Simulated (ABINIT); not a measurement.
## A GW chain in ABINIT: NbAgO3 (Pm-3m)

How does a plane-wave GW calculation on NbAgO3 (Pm-3m) run from the first input to the gap?

Program: ABINIT 10.8.3. Level of theory: LDA and many-body steps on it, plane waves. Results are calculated unless marked as measured.

## Step 1: Set-up

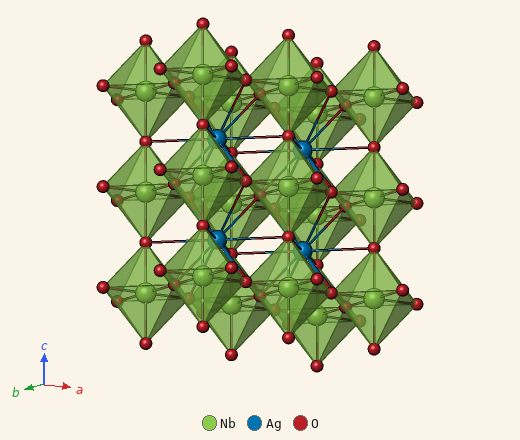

Start, viewed from a free direction; niobium green, silver blue, oxygen red. 2×1×2 cells are drawn. Some periodic images of atoms are drawn too.

The cell and positions are those that the Materials Project relaxed with its own functionals (PBE, PBE+U or r2SCAN), kept fixed.

## Step 2: Ground state

This step: ABINIT 10.8.3; DFT, LDA, plane waves, norm-conserving pseudopotentials.

The ground-state density comes first.

File run.abi:

```
acell 3*1.0 Angstrom
rprim 
  4.023986000000 0.000000000000 0.000000000000
  0.000000000000 4.023986000000 0.000000000000
  0.000000000000 0.000000000000 4.023986000000
ntypat 3
znucl 41 47 8
natom 5
typat 1 2 3 3 3
xred 
  0.000000000000 0.000000000000 0.000000000000
  0.500000000000 0.500000000000 0.500000000000
  0.500000000000 0.000000000000 0.000000000000
  0.000000000000 0.500000000000 0.000000000000
  0.000000000000 0.000000000000 0.500000000000
pp_dirpath "pseudos"
pseudos "Nb.upf, Ag.upf, O.upf"
ecut 39
ngkpt 6 6 6
nshiftk 1
shiftk 0 0 0
kptopt 1
chksymbreak 0
nband 31
occopt 1
tolvrs 1e-10
nstep 60
prtwf 0
optforces 0
optstress 0
indata_prefix "in"
outdata_prefix "out"
tmpdata_prefix "tmp"
```

Started as:

```console
> OMP_NUM_THREADS=1 mpirun -n 4 abinit run.abi > log
```

Numbers of over 12 decimals in the logs are rounded to 6 here.

Log:

```text
.Version 10.8.3 of ABINIT. v10.8.2 released Aug 2026.

 Symmetries : space group Pm -3 m (#221); Bravais cP (primitive cubic)
================================================================================
 Values of the parameters that define the memory need of the present run
     intxc =       0    ionmov =       0      iscf =       7    lmnmax =       6
     lnmax =       6     mgfft =      45  mpssoang =       3    mqgrid =    3001
     natom =       5  nloc_mem =       1    nspden =       1   nspinor =       1
    nsppol =       1      nsym =      48    n1xccc =    2501    ntypat =       3
    occopt =       1   xclevel =       1
-    mband =          31        mffmem =           1         mkmem =           5
       mpw =        5141          nfft =       91125          nkpt =          20
================================================================================
  Rough estimation (10% accuracy) of disk space for files :
================================================================================

--------------------------------------------------------------------------------
------------- Echo of variables that govern the present computation ------------
--------------------------------------------------------------------------------
 -outvars: echo values of preprocessed input variables --------
            acell      1.8897261259E+00  1.8897261259E+00  1.8897261259E+00 Bohr

      chksymbreak           0
             ecut      3.90000000E+01 Hartree
-          fftalg         312

              ixc       -1012
              kpt      0.00000000E+00  0.00000000E+00  0.00000000E+00
                       1.66666667E-01  0.00000000E+00  0.00000000E+00
                       3.33333333E-01  0.00000000E+00  0.00000000E+00
                       5.00000000E-01  0.00000000E+00  0.00000000E+00
                       1.66666667E-01  1.66666667E-01  0.00000000E+00
                       3.33333333E-01  1.66666667E-01  0.00000000E+00
                       5.00000000E-01  1.66666667E-01  0.00000000E+00
                       3.33333333E-01  3.33333333E-01  0.00000000E+00
                       5.00000000E-01  3.33333333E-01  0.00000000E+00
   [... 9 further rows ...]
                       5.00000000E-01  5.00000000E-01  3.33333333E-01
                       5.00000000E-01  5.00000000E-01  5.00000000E-01
         kptrlatt        6    0    0      0    6    0      0    0    6
          kptrlen      4.56253888E+01
P           mkmem           5
            natom           5
            nband          31
            ngfft          45      45      45
             nkpt          20
            nstep          60
             nsym          48
           ntypat           3
              occ      2.000000  2.000000  2.000000  2.000000  2.000000  2.000000
                       2.000000  2.000000  2.000000  2.000000  2.000000  2.000000
                       2.000000  2.000000  2.000000  2.000000  2.000000  2.000000
                       2.000000  2.000000  2.000000  2.000000  2.000000  2.000000
                       2.000000  0.000000  0.000000  0.000000  0.000000  0.000000
                       0.000000
        optforces           0
        optstress           0
            prtwf           0
            rprim      4.0239860000E+00  0.0000000000E+00  0.0000000000E+00
[...]
spgroup         221

           tolvrs      1.00000000E-10

             xred      0.0000000000E+00  0.0000000000E+00  0.0000000000E+00
[...]
znucl       41.00000   47.00000    8.00000

================================================================================

 chkinp: Checking input parameters for consistency.

================================================================================
== DATASET  1 ==================================================================
-   mpi_nproc: 4, omp_nthreads: 1 (-1 if OMP is not activated)

--- !DatasetInfo
iteration_state: {dtset: 1, }
dimensions: {natom: 5, nkpt: 20, mband: 31, nsppol: 1, nspinor: 1, nspden: 1, mpw: 5141, }
cutoff_energies: {ecut:  39.0, pawecutdg:  -1.0, }
electrons: {nelect:   5.00000000E+01, charge:   0.00000000E+00, occopt:   1.00000000E+00, tsmear:   1.00000000E-02, }

 Real(R)+Recip(G) space primitive vectors, cartesian coordinates (Bohr,Bohr^-1):
 R(1)=  7.6042315  0.0000000  0.0000000  G(1)=  0.1315057  0.0000000  0.0000000
 R(2)=  0.0000000  7.6042315  0.0000000  G(2)=  0.0000000  0.1315057  0.0000000
 R(3)=  0.0000000  0.0000000  7.6042315  G(3)=  0.0000000  0.0000000  0.1315057
 Unit cell volume ucvol=  4.3970964E+02 bohr^3
 Angles (23,13,12)=  9.00000000E+01  9.00000000E+01  9.00000000E+01 degrees

 getcut: wavevector=  0.0000  0.0000  0.0000  ngfft=  45  45  45
         ecut(hartree)=     39.000   => boxcut(ratio)=   2.05826

--- Pseudopotential description ------------------------------------------------
- Nb Generated using ONCVPSP code by D. R. Hamann
- 41.00000  13.00000  180309                  znucl, zion, pspdat
12 -1012 2 -1 1640                            pspcod,pspxc,lmax,lloc,mmax
     nproj     2     2     2
  pspatm : epsatm=   15.61732872
         --- l  ekb(1:nproj) -->
[...]
pspatm: atomic psp has been read  and splines computed

- Ag Generated using ONCVPSP code by D. R. Hamann
- 47.00000  19.00000  180309                  znucl, zion, pspdat
12 -1012 2 -1 1484                            pspcod,pspxc,lmax,lloc,mmax
     nproj     2     2     2
  pspatm : epsatm=   27.75151743
         --- l  ekb(1:nproj) -->
[...]
pspatm: atomic psp has been read  and splines computed

- O Generated using ONCVPSP code by D. R. Hamann
-  8.00000   6.00000  201201                  znucl, zion, pspdat
12 -1012 2 -1 926                             pspcod,pspxc,lmax,lloc,mmax
     nproj     2     2     1
  pspatm : epsatm=    6.27558587
         --- l  ekb(1:nproj) -->
[...]
2   -1.033686
 pspatm: atomic psp has been read  and splines computed

   3.10978019E+03                                ecore*ucvol(ha*bohr**3)
--------------------------------------------------------------------------------

_setup2: Arith. and geom. avg. npw (full set) are    5112.764    5112.742

================================================================================

--- !BeginCycle
iteration_state: {dtset: 1, }
solver: {iscf: 7, nstep: 60, nline: 4, wfoptalg: 0, }
tolerances: {tolvrs: 1.00E-10, }

     iter   Etot(hartree)      deltaE(h)  residm     vres2
 ETOT  1  -265.97125285407    -2.660E+02 1.945E-01 2.693E+03
 ETOT  2  -262.75320684493     3.218E+00 7.180E-02 1.302E+04
 ETOT  3  -266.82880093602    -4.076E+00 2.713E-02 5.492E+02
 ETOT  4  -266.89221318789    -6.341E-02 4.125E-02 2.596E+02
 ETOT  5  -266.90266980823    -1.046E-02 2.274E-03 1.881E+02
 ETOT  6  -266.93848040897    -3.581E-02 3.170E-03 8.169E+00
 ETOT  7  -266.94079829122    -2.318E-03 6.980E-04 1.218E-01
 ETOT  8  -266.94076231891     3.597E-05 3.363E-04 2.705E-01
 ETOT  9  -266.94080905058    -4.673E-05 2.226E-04 4.209E-03
 ETOT 10  -266.94080966346    -6.129E-07 1.847E-04 6.937E-05
 ETOT 11  -266.94080968771    -2.425E-08 1.158E-04 1.345E-07
 ETOT 12  -266.94080968771    -3.013E-12 9.114E-05 2.716E-07
 ETOT 13  -266.94080968777    -5.201E-11 5.667E-05 8.144E-10
 ETOT 14  -266.94080968777    -7.844E-12 4.442E-05 9.082E-13

 At SCF step   14       vres2   =  9.08E-13 < tolvrs=  1.00E-10 =>converged.

--- !ResultsGS
iteration_state: {dtset: 1, }
comment   : Summary of ground state results
lattice_vectors:
- [  7.6042315,   0.0000000,   0.0000000, ]
- [  0.0000000,   7.6042315,   0.0000000, ]
- [  0.0000000,   0.0000000,   7.6042315, ]
lattice_lengths: [   7.60423,    7.60423,    7.60423, ]
lattice_angles: [ 90.000,  90.000,  90.000, ] # degrees, (23, 13, 12)
lattice_volume:   4.3970964E+02
convergence: {deltae: -7.844E-12, res2:  9.082E-13, residm:  4.442E-05, diffor:  0.000E+00, }
etotal    :  -2.66940810E+02
entropy   :   0.00000000E+00
fermie    :   2.14156995E-01
cartesian_stress_tensor: null
pressure_GPa: null
xred      :
- [  0.0000E+00,   0.0000E+00,   0.0000E+00, Nb]
- [  5.0000E-01,   5.0000E-01,   5.0000E-01, Ag]
- [  5.0000E-01,   0.0000E+00,   0.0000E+00,  O]
- [  0.0000E+00,   5.0000E-01,   0.0000E+00,  O]
- [  0.0000E+00,   0.0000E+00,   5.0000E-01,  O]
cartesian_forces: null
force_length_stats: {min: null, max: null, mean: null, }

 Integrated electronic density in atomic spheres:
 ------------------------------------------------
 Atom  Sphere_radius  Integrated_density
[...]
================================================================================

 ----iterations are completed or convergence reached----

 Mean square residual over all n,k,spin=   12.099E-08; max=  44.418E-06
 reduced coordinates (array xred) for    5 atoms
       0.000000000000      0.000000000000      0.000000000000
       0.500000000000      0.500000000000      0.500000000000
       0.500000000000      0.000000000000      0.000000000000
       0.000000000000      0.500000000000      0.000000000000
       0.000000000000      0.000000000000      0.500000000000
 rms dE/dt=  0.0000E+00; max dE/dt=  0.0000E+00; dE/dt below (all hartree)
    1       0.000000000000      0.000000000000      0.000000000000
    2       0.000000000000      0.000000000000      0.000000000000
    3       0.000000000000      0.000000000000      0.000000000000
    4       0.000000000000      0.000000000000      0.000000000000
    5       0.000000000000      0.000000000000      0.000000000000

 cartesian coordinates (angstrom) at end:
    1      0.000000     0.000000     0.000000
    2      2.011993     2.011993     2.011993
    3      2.011993     0.000000     0.000000
    4      0.000000     2.011993     0.000000
    5      0.000000     0.000000     2.011993
 length scales=  1.889726125908  1.889726125908  1.889726125908 bohr
              =  1.000000000000  1.000000000000  1.000000000000 angstroms
 prteigrs : about to open file out_EIG
 Fermi (or HOMO) energy (hartree) =   0.21416   Average Vxc (hartree)=  -0.44038
 Eigenvalues (hartree) for nkpt=  20  k points:
 kpt#   1, nband= 31, wtk=  0.00463, kpt=  0.0000  0.0000  0.0000 (reduced coord)
  -3.05157   -1.81064   -1.71387   -1.71387   -1.71387   -0.93303   -0.93303   -0.93303
  -0.41798   -0.39664   -0.39664    0.10770    0.10770    0.10770    0.15233    0.15233
   0.15515    0.15515    0.15515    0.16501    0.16501    0.16501    0.17375    0.17375
   0.17375    0.26780    0.26780    0.26780    0.26939    0.39725    0.39725
 prteigrs : prtvol=0 or 1, do not print more k-points.

--- !EnergyTerms
iteration_state     : {dtset: 1, }
comment             : Components of total free energy in Hartree
kinetic             :  1.03861638310258E+02
hartree             :  6.19266877515899E+01
xc                  : -4.82323477290264E+01
Ewald energy        : -1.82498249002306E+02
psp_core            :  7.07234938100159E+00
local_psp           : -2.06635366149742E+02
non_local_psp       : -2.43552224954894E+00
total_energy        : -2.66940809687773E+02
total_energy_eV     : -7.26382947722890E+03
band_energy         : -2.43342393724172E+01

== END DATASET(S) ==============================================================
================================================================================

 -outvars: echo values of variables after computation  --------
           etotal     -2.6694080969E+02
            nband          31
             nkpt          20
          spgroup         221
 [... the other variables as echoed above ...]

 Calculation completed.
```

It took 76 s on 4 MPI ranks of Arm Neoverse N1, shared host; peak memory 0.35 GiB.

This step gave:

* total energy: -7263.8295 eV
* gap: 1.309 eV
* k of the valence top: 0.5, 0.5, 0
* k of the conduction bottom: 0.5, 0, 0
* least direct gap: 1.513 eV

The gap is indirect, with the least direct gap 0.20 eV higher.

(Part 1 of 3 ends here.)

[Paths, hosts, dates, memory and timing lines, banners, echoed tables and standing remarks are left out of the program output.]

[Logs are printed without paths, hosts, clocks, repeated set-up lines and the standing remarks that a program may print on its own settings, such as how far it seeks lower states.]

[Runs of the session that timed out or met a known fault of the program may be left out.]

[Hosts, paths, dates, database ids (printed as entryN), source tags and the programs' standing remarks are cut or masked in the printed files.]

[G0W0 gaps are taken among the corrected bands and points alone; a level outside them can change the order at an edge.]

[Where the unnamed code stands beside ABINIT at settings called matched, ABINIT's density can come from a denser mesh and the files from another edition; pairs whose starting gaps differed by over 0.03 eV were left out, so agreement reads better than it is.]
